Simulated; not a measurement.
# BN (F-43m) under biaxial strain in the (111) plane

Wanted: the shifts of the zone-centre modes of BN (F-43m) with strain.

Method: DFT PBE, scalar-relativistic, plane waves, PAW; PAW set soft_1.

## 1. The structure

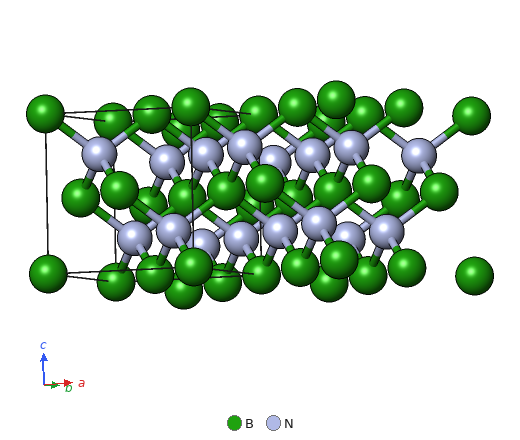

Start, viewed slightly off an axis; boron green, nitrogen light blue. 2×2×1 cells are drawn. This picture shows the conventional cell, with its axes. Bonds to atoms that aren't drawn are left out. Some periodic images of atoms are drawn too.

## 2. Relaxation

Harmonic phonons are second derivatives at a point where the forces vanish, and they are wanted at zero stress, so atoms and cell are relaxed first.

input.yaml reads:

```yaml
crystal:
  lattice:
    - [0.0, 1.813001, 1.813001]
    - [1.813001, 0.0, 1.813001]
    - [1.813001, 1.813001, 0.0]
  atoms:
    - { symbol: B, position: [0.0, 0.0, 0.0] }
    - { symbol: "N", position: [0.25, 0.25, 0.25] }
kpoints:
  mp_grid: { grid: [12, 12, 12] }
hamiltonian:
  xc: pbe
  pseudopotentials: { kind: paw, paw: { folder: soft_1 } }
scf:
  occupations: { method: gaussian, width: 0.02 }
output:
  forces: true
  stress: true
  eigenvalues: true
  write_density: true
  write_potential: true
  elf: true
  volumetric_format: npy
relax:
  adjacent_minimum: "off"
  f_tol: 0.005
  max_steps: 80
  cell: { stress_tol: 0.05 }
```

Command:

```bash
dft run input.yaml --threads 4 --pin off --max-ram 10240MiB --backend cpu --events-out ev --progress --plain --runs-dir out
```

Numbers of over 12 decimals in the logs are rounded to 6 here.

The log of the run:

```text
Engine: dft, x86_64-unknown-linux-gnu
Pseudopotentials: kind: paw
Pseudopotential: B, paw, valence charge 3, recommended cutoff 420 eV (normal), soft_1/B.paw
Pseudopotential: N, paw, valence charge 5, recommended cutoff 420 eV (normal), soft_1/N.paw
Functional definition: PBE
  parameter kappa = 0.804
  parameter beta = 0.066725
  exchange = pbe_x(kappa = kappa, mu = beta*pi^2/3)
  correlation = pbe_c(beta = beta)
Crystal: 2 atoms, lattice volume = 11.919 Å³
Basis set: ecut = 420 eV, 259 PW (Γ), exchange–correlation on 36×36×36 points (8 copies of the dense FFT grid, shifted against one another)
Bands: 8, of which v1, the nominal top of the filled ones, is band 4 counted from 1 (3 counted from 0)
Symmetry: 24 space group operations
Space group: F-43m (ITA 216), of the structure as read, at distance tolerance 2.3e-5 Å
k-points: 72 of 1728 (time reversal used)
Non-local potential: B, projectors of the file, l = 0: 2, l = 1: 2, l = 2: 1
Non-local potential: N, projectors of the file, l = 0: 2, l = 1: 2, l = 2: 1
PAW form: soft (Blöchl's): semilocal exchange-correlation on the pseudo side does not see the compensation charge
PAW one-centre angular grid: B, 110 points (default); XC on 64 Gauss nodes
PAW one-centre angular grid: N, 110 points (default); XC on 64 Gauss nodes
Initial density: superposition of atomic densities (chi_scale 0.1, normalization cell, long waves kept (reshape's long-wave potential 0.00 eV rms))
Initial wavefunctions: pseudopotential atomic-orbital guess
Functional: x = pbe(κ = 0.804, μ = 0.219515), c = pbe(β = 0.066725)
SCF iter   1: F=—  HF=-542.918902 eV  |F-HF|=—  |Δ(HF+E_count)|=         —  Δρ=1.43e-1  dr2=2.00e0  ethr=3.10e-3  ⟨swp⟩=4.6  Hψ=3690  notcnv=0
preconditioner: auto → none  [insulator: Δε(μ)=5.710 eV  Ē_g=20.190 eV  σ=0.020 eV  W_gap=1.00  n_scr=0 (ndim 8)  ℏωp=30.4 eV  f_vac=0.000  D(μ)=0.00/eV (n_scr^D=0)  ε∞_Penn≈3.3]
SCF iter   2: F=—  HF=-542.334845 eV  |F-HF|=—  |Δ(HF+E_count)|=   5.84e-1  Δρ=6.39e-2  dr2=2.66e-1  ethr=3.10e-3  ⟨swp⟩=2.0  Hψ=1710  notcnv=0
SCF iter   3: F=—  HF=-542.283183 eV  |F-HF|=—  |Δ(HF+E_count)|=   5.17e-2  Δρ=2.32e-2  dr2=3.82e-2  ethr=3.10e-3  ⟨swp⟩=3.0  Hψ=1069  notcnv=0
SCF iter   4: F=—  HF=-542.279910 eV  |F-HF|=—  |Δ(HF+E_count)|=   3.27e-3  Δρ=2.95e-3  dr2=3.70e-4  ethr=4.78e-4  ⟨swp⟩=3.0  Hψ=1152  notcnv=0
SCF iter   5: F=—  HF=-542.280051 eV  |F-HF|=—  |Δ(HF+E_count)|=   1.41e-4  Δρ=2.82e-4  dr2=4.61e-6  ethr=4.62e-6  ⟨swp⟩=3.0  Hψ=1075  notcnv=0
SCF iter   6: F=—  HF=-542.280051 eV  |F-HF|=—  |Δ(HF+E_count)|=   3.86e-7  Δρ=1.93e-5  dr2=1.10e-8  ethr=1.25e-9  ⟨swp⟩=6.7  Hψ=4030  notcnv=0
SCF iter   7: F=-542.280051 eV  HF=-542.280051 eV  |F-HF|=2.41e-10  |Δ(HF+E_count)|=   2.25e-8  Δρ=2.08e-6  dr2=4.50e-10  ethr=1.37e-10  ⟨swp⟩=4.2  Hψ=2596  notcnv=0
SCF 1 converged in 7 iterations: F = -542.280051 eV  dr2 = 4.50e-10
  greatest PAW one-centre occupation: 0.788 electrons in one spin orbital (limit 2), on the N atom at site 1 (counted from 0), in its partial waves of l = 0
relax step   1: F+E_penalty+E_count = -542.28005131 eV  Δ(F+E_penalty+E_count) = +0.000e0 eV  max|allowed force component| = 3.099e-16 eV/Å  Δτ_max = 0.0000 Å  P = -0.596 GPa  Ω = 11.919 Å³  (7 SCF iters, dr2 threshold 1.00e-7 eV, accepted)
Crystal: 2 atoms, lattice volume = 11.908 Å³
Initial density: handed on by an earlier stage of this run
Initial wavefunctions: those handed on with the density
iter 1 solved again at ethr=6.53e-8 eV; its pass at ethr=3.10e-3 eV (dr2=5.22e-6 eV) is discarded
SCF iter   1: F=—  HF=-542.280123 eV  |F-HF|=—  |Δ(HF+E_count)|=         —  Δρ=2.21e-4  dr2=5.08e-6  ethr=6.53e-8  ⟨swp⟩=1.0  Hψ=3974  notcnv=0
preconditioner: auto → none  [insulator: Δε(μ)=4.459 eV  Ē_g=19.892 eV  σ=0.020 eV  W_gap=1.00  n_scr=0 (ndim 8)  ℏωp=30.4 eV  f_vac=0.000  D(μ)=0.00/eV (n_scr^D=0)  ε∞_Penn≈3.3]
SCF iter   2: F=—  HF=-542.280122 eV  |F-HF|=—  |Δ(HF+E_count)|=   4.39e-7  Δρ=8.38e-5  dr2=6.50e-7  ethr=6.35e-8  ⟨swp⟩=2.4  Hψ=863  notcnv=0
SCF iter   3: F=-542.280122 eV  HF=-542.280122 eV  |F-HF|=1.82e-8  |Δ(HF+E_count)|=   1.15e-7  Δρ=2.90e-5  dr2=9.09e-8  ethr=2.50e-9  ⟨swp⟩=8.6  Hψ=3808  notcnv=0
SCF 2 converged in 3 iterations: F = -542.280122 eV  dr2 = 9.09e-8
relax step   2: F+E_penalty+E_count = -542.28012208 eV  Δ(F+E_penalty+E_count) = -7.077e-5 eV  max|allowed force component| = 1.342e-16 eV/Å  Δτ_max = 0.0000 Å  P = -0.252 GPa  Ω = 11.908 Å³  energy of the carried Pulay correction = +4.200e-5 eV  (3 SCF iters, dr2 threshold 2.00e-7 eV, accepted)
Crystal: 2 atoms, lattice volume = 11.900 Å³
iter 1 solved again at ethr=4.75e-8 eV; its pass at ethr=3.10e-3 eV (dr2=3.80e-6 eV) is discarded
SCF iter   1: F=—  HF=-542.280159 eV  |F-HF|=—  |Δ(HF+E_count)|=         —  Δρ=1.87e-4  dr2=3.71e-6  ethr=4.75e-8  ⟨swp⟩=1.0  Hψ=3972  notcnv=0
preconditioner: auto → none  [insulator: Δε(μ)=4.459 eV  Ē_g=19.902 eV  σ=0.020 eV  W_gap=1.00  n_scr=0 (ndim 8)  ℏωp=30.4 eV  f_vac=0.000  D(μ)=0.00/eV (n_scr^D=0)  ε∞_Penn≈3.3]
SCF iter   2: F=—  HF=-542.280159 eV  |F-HF|=—  |Δ(HF+E_count)|=   1.46e-8  Δρ=7.41e-5  dr2=4.98e-7  ethr=4.64e-8  ⟨swp⟩=2.2  Hψ=869  notcnv=0
SCF iter   3: F=-542.280159 eV  HF=-542.280159 eV  |F-HF|=1.32e-8  |Δ(HF+E_count)|=   6.66e-8  Δρ=2.56e-5  dr2=7.10e-8  ethr=1.99e-9  ⟨swp⟩=8.3  Hψ=3721  notcnv=0
SCF 3 converged in 3 iterations: F = -542.280159 eV  dr2 = 7.10e-8
relax step   3: F+E_penalty+E_count = -542.28015906 eV  Δ(F+E_penalty+E_count) = -3.699e-5 eV  max|allowed force component| = 1.326e-16 eV/Å  Δτ_max = 0.0000 Å  P = +0.002 GPa  Ω = 11.900 Å³  energy of the carried Pulay correction = +7.282e-5 eV  (3 SCF iters, dr2 threshold 1.59e-7 eV, accepted)
Initial wavefunctions: pseudopotential atomic-orbital guess (no wavefunctions were taken with the density)
iter 1 solved again at ethr=5.97e-9 eV; its pass at ethr=3.10e-3 eV (dr2=4.78e-7 eV) is discarded
SCF iter   1: F=—  HF=-542.280072 eV  |F-HF|=—  |Δ(HF+E_count)|=         —  Δρ=2.91e-5  dr2=7.04e-8  ethr=5.97e-9  ⟨swp⟩=3.0  Hψ=5473  notcnv=0
preconditioner: auto → none  [insulator: Δε(μ)=4.458 eV  Ē_g=19.902 eV  σ=0.020 eV  W_gap=1.00  n_scr=0 (ndim 8)  ℏωp=30.4 eV  f_vac=0.000  D(μ)=0.00/eV (n_scr^D=0)  ε∞_Penn≈3.3]
SCF iter   2: F=—  HF=-542.280073 eV  |F-HF|=—  |Δ(HF+E_count)|=   8.71e-7  Δρ=1.45e-5  dr2=1.25e-8  ethr=8.80e-10  ⟨swp⟩=2.0  Hψ=786  notcnv=0
SCF iter   3: F=—  HF=-542.280073 eV  |F-HF|=—  |Δ(HF+E_count)|=   4.27e-9  Δρ=5.15e-6  dr2=2.63e-9  ethr=1.57e-10  ⟨swp⟩=2.0  Hψ=848  notcnv=0
SCF iter   4: F=—  HF=-542.280073 eV  |F-HF|=—  |Δ(HF+E_count)|=  2.20e-10  Δρ=7.54e-7  dr2=2.06e-11  ethr=3.29e-11  ⟨swp⟩=2.3  Hψ=880  notcnv=0
SCF iter   5: F=-542.280073 eV  HF=-542.280073 eV  |F-HF|=2.27e-13  |Δ(HF+E_count)|=  2.91e-11  Δρ=6.65e-8  dr2=1.86e-13  ethr=1.00e-12  ⟨swp⟩=5.0  Hψ=1948  notcnv=0
SCF 4 converged in 5 iterations: F = -542.280073 eV  dr2 = 1.86e-13
relax step   4: F+E_penalty+E_count = -542.28007326 eV  Δ(F+E_penalty+E_count) = +8.581e-5 eV  max|allowed force component| = 1.321e-16 eV/Å  Δτ_max = 0.0000 Å  P = -0.009 GPa  Ω = 11.900 Å³  stress off target by 8.92e-3 GPa  SCF on the basis re-selected at this cell (its energy is not comparable with the rows above)  (5 SCF iters)
basis re-selected at this cell: Δ(F+E_penalty+E_count) = +8.581e-5 eV, ΔP = -0.011 GPa vs the last step (what re-selecting the basis moved, of the pressure what is left beyond the Pulay correction that the steps carried, after the strain that the cell walked since its last selection, with what the two solves' SCF thresholds leave and, on support functions, any second-order correction that the steps lacked; it is no m [...]
SCF converged after 5 iterations
Free energy (F): -542.280073 eV
Harris-Foulkes:  -542.280073 eV  (|F-HF|=2.27e-13)
Internal energy: -542.280073 eV  (E = F + TS)
E sigma→0 (E₀):  -542.280073 eV
Fermi energy:    13.277999 eV
--- Per-component energies (eV) ---
  E_band       = 25.697232
  E_kinetic    = 183.194976
  E_local      = -159.620885  (includes V_loc(G=0)·N_el)
  E_nonlocal   = 42.146191
  E_hartree    = 49.222986
  E_xc         = -93.114796
  E_vxc        = -115.141477  (∫ρ·V_xc dr)
  E_paw        = -206.623366  (= ΣΔE_a)
  E_vpaw       = -23.328534  (= ΣTr[D̂ρ^β])
  E_aug_tail   = 0.000993  (compensation charges beyond the density's cutoff)
  E_ewald      = -357.486172
  E_smearing   = -0.000000  (= −TS)
  E_closure    = 0.000000  (closes the sum)
  Σ components = -542.280073   (vs F -542.280073, Δ=0.00e0)
--- Forces (eV/Å), atoms counted from 1 ---
  atom   1  B      0.00000000    -0.00000000    -0.00000000
  atom   2  N     -0.00000000    -0.00000000     0.00000000
  max |Σ_I F_I| component: 2.54e-16 eV/Å
--- Stress (GPa, compression-positive) ---
       -0.008919       0.000000       0.000000
       -0.000000      -0.008919       0.000000
        0.000000       0.000000      -0.008919
  P = ⅓ Tr σ = -0.0089 GPa (-0.089 kbar)
--- Band table (eV; the first three rows and the last of 72) ---
  k-point 0: bands = ["-9.0986", "11.0489", "11.0489", "11.0489", "19.8382", "19.8382", "19.8382", "21.2486"]
  k-point 1: bands = ["-8.9304", "10.1414", "10.8699", "10.8699", "20.0322", "20.1098", "20.1098", "21.8237"]
  k-point 2: bands = ["-8.4323", "8.0532", "10.4339", "10.4339", "20.3228", "20.7414", "20.7414", "23.1684"]
  k-point 71: bands = ["-3.2542", "3.4952", "4.1428", "4.5989", "20.6211", "24.2515", "25.5071", "25.5896"]
--- Relaxed structure (3 steps of the walk, 3 accepted, 1 SCFs on fresh bases) ---
  F+E_penalty+E_count = -542.28007326 eV   max|allowed force component| = 1.321e-16 eV/Å   (the final SCF, on the basis selected at the relaxed cell)
  cell:  # Å, volume = 11.8997 Å³
    - [0, 1.812043, 1.812043]
    - [1.812043, 0, 1.812043]
    - [1.812043, 1.812043, 0]
  atoms:
    - { symbol: B, position: [0, 0, 0] }
    - { symbol: N, position: [0.25, 0.25, 0.25] }
```

Run time: 5.7 s. Hardware: 4 threads of Intel Xeon at 2.50GHz (Skylake/Cascade Lake), shared host; peak memory 0.31 GiB.

Little changed from the start: no atom moved by 0.005 Å and no cell edge by 0.1 %.

Numbers from this step:

- pressure: -0.008919 GPa
- gap on the k-mesh: 4.458 eV
- volume per atom: 5.950 Å³

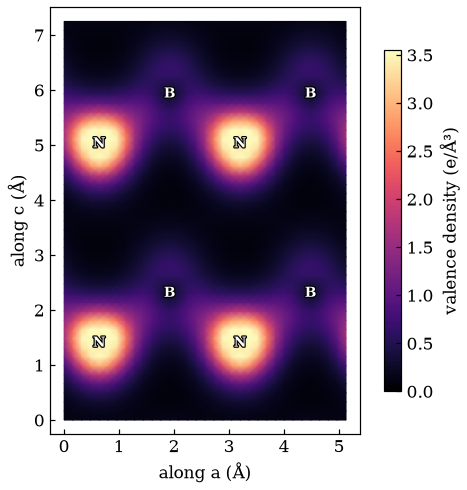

Valence density in the ac plane of a cell with a along [110], b along [-110] and c along [001] of the cube at fractional y = 0.000, with atoms of B and N within 0.2 Å of it. It is the smooth field of the valence electrons, not physical close to the nuclei. The map starts off the cell's origin, so that atoms lie inside it.

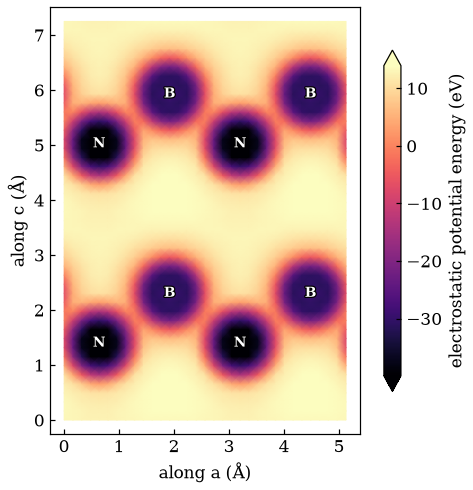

Electrostatic potential energy in the ac plane of a cell with a along [110], b along [-110] and c along [001] of the cube at fractional y = 0.000, with atoms of B and N within 0.2 Å of it. With pseudopotentials it is smooth inside the atoms' cores, unlike the true potential. The map starts off the cell's origin, so that atoms lie inside it.

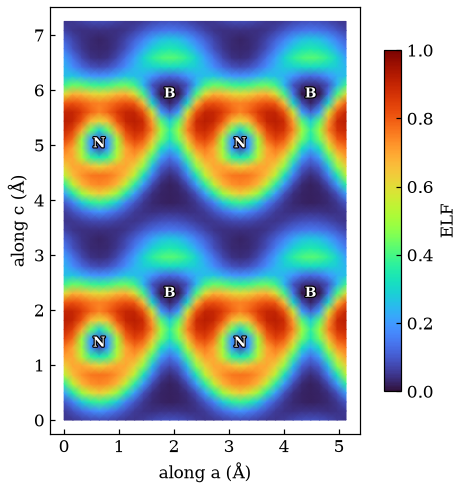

ELF in the ac plane of a cell with a along [110], b along [-110] and c along [001] of the cube at fractional y = 0.000, with atoms of B and N within 0.2 Å of it. It is the smooth field of the valence electrons, not physical close to the nuclei. The map starts off the cell's origin, so that atoms lie inside it.

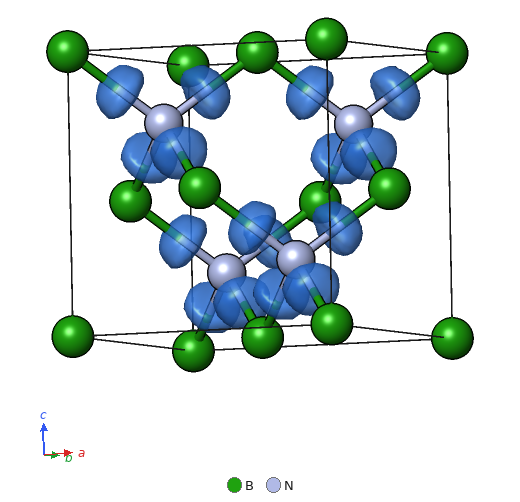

Surface of ELF = 0.83. Bonds to atoms that aren't drawn are left out.

In this step the volume went from 5.96 to 5.95 Å³/atom.

## 3. Tight relaxation

Phonons need small forces and stress, so the relaxation is finished with tight tolerances on 12×12×12 k points.

input.yaml, the sections that differ from step 2:

```yaml
crystal:
  lattice:
    - [0.0, 1.8120428303, 1.8120428303]
    - [1.8120428303, 0.0, 1.8120428303]
    - [1.8120428303, 1.8120428303, 0.0]
  atoms:
    - { symbol: B, position: [0.0, 0.0, 0.0] }
    - { symbol: "N", position: [0.25, 0.25, 0.25] }
scf:
  occupations: { method: fixed }
output:
  forces: true
  stress: true
  eigenvalues: true
relax:
  adjacent_minimum: "off"
  f_tol: 0.001
  max_steps: 60
  cell: { stress_tol: 0.01 }
# kpoints, hamiltonian: as in step 2
```

The log of the run:

```text
[...]
Crystal: 2 atoms, lattice volume = 11.900 Å³
Basis set: ecut = 420 eV, 259 PW (Γ), exchange–correlation on 36×36×36 points (8 copies of the dense FFT grid, shifted against one another)
Bands: 8, of which v1, the nominal top of the filled ones, is band 4 counted from 1 (3 counted from 0)
Symmetry: 24 space group operations
[...]
k-points: 72 of 1728 (time reversal used)
[...]
P = ⅓ Tr σ = -0.0089 GPa (-0.089 kbar)
--- Band table (eV; the first three rows and the last of 72) ---
[...]
--- Relaxed structure (1 steps of the walk, 1 accepted, 1 SCFs on fresh bases) ---
[...]
cell:  # Å, volume = 11.8997 Å³
    - [0.0, 1.8120428303, 1.8120428303]
    - [1.8120428303, 0.0, 1.8120428303]
    - [1.8120428303, 1.8120428303, 0.0]
  atoms:
    - { symbol: B, position: [0.0, 0.0, 0.0] }
    - { symbol: N, position: [0.250000, 0.250000, 0.250000] }
[key lines of the parts left out:]
SCF converged after 4 iterations
Free energy (F): -542.280073 eV
Fermi energy:    11.048871 eV
```

Elapsed: 2.9 s, on 4 threads; peak memory 0.3 GiB; 5.9 s of CPU time.

Little changed from the start: no atom moved by 0.005 Å and no cell edge by 0.1 %.

This step gave:

```
pressure : -0.008916 GPa
```

The forces vanish by symmetry and the pressure is -0.009 GPa, within the tolerances set. The cell now holds 5.95 Å³/atom.

(Part 1 of 3 ends here.)

[Logs are printed without paths, hosts, clocks, repeated set-up lines and the standing remarks that a program may print on its own settings, such as how far it seeks lower states.]

[Hosts, paths, dates, database ids (printed as entryN), source tags and the programs' standing remarks are cut or masked in the printed files.]
